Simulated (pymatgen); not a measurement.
# K₄V₂O₇ seen with X-rays and with neutrons

K₄V₂O₇ in the monoclinic space group C2/m; a = 10.362 Å, b = 6.200 Å, c = 7.204 Å and β = 102.2° (computed by DFT). The two patterns below are simulations from the same structure, for X-rays of 0.4592 Å and neutrons of 1.494 Å (without magnetic scattering). The axis Q = 4π sin θ/λ doesn’t depend on the wavelength, so lines of the same planes stand at the same place.

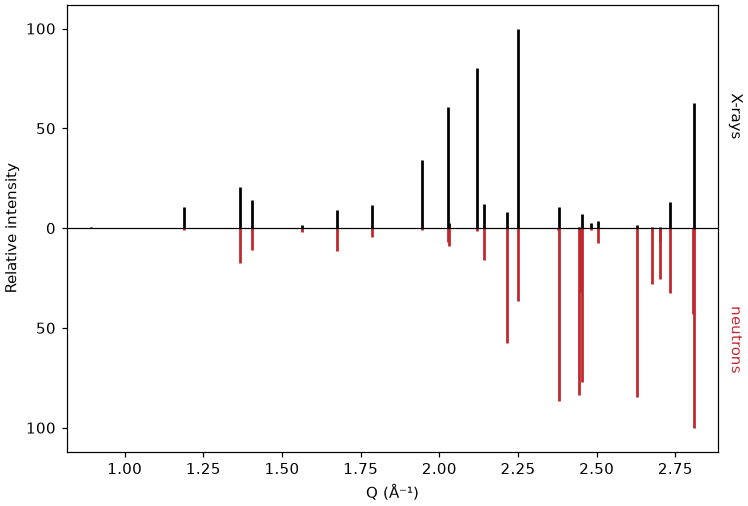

In the range that both cover, (112) (d = 2.792 Å) is the strongest line with X-rays and (222̄) (d = 2.236 Å) with neutrons. (221) goes from 2 % with X-rays to 85 % with neutrons. (310) goes from 80 % with X-rays to 1 % with neutrons. X-rays scatter from electrons, so V with 23 of them outweighs O with 8, and the atoms' scattering falls off towards high Q. Neutrons scatter from nuclei, without such a fall-off, and with scattering lengths that have nothing to do with the number of electrons: −0.4 fm for V, 3.7 fm for K and 5.8 fm for O. The negative sign of V means a phase opposite to that of the other nuclei. The X-ray pattern was computed with B factors of 0.5 to 0.8 Å², the neutron pattern with B factors of 1.0 to 1.1 Å². Both patterns are scaled to their strongest line in the range shown; lines under about 0.5 % are missing. The structure is taken as given: this run doesn't tell whether it is the form that the compound takes at room conditions.

Wall times of the underlying runs (pymatgen, K4V2O7), all on 1 thread of Arm Neoverse V1, shared host:

| run | wall time |
| --- | --- |
| X-ray powder pattern | 1.5 s |
| neutron powder pattern | 1.6 s |
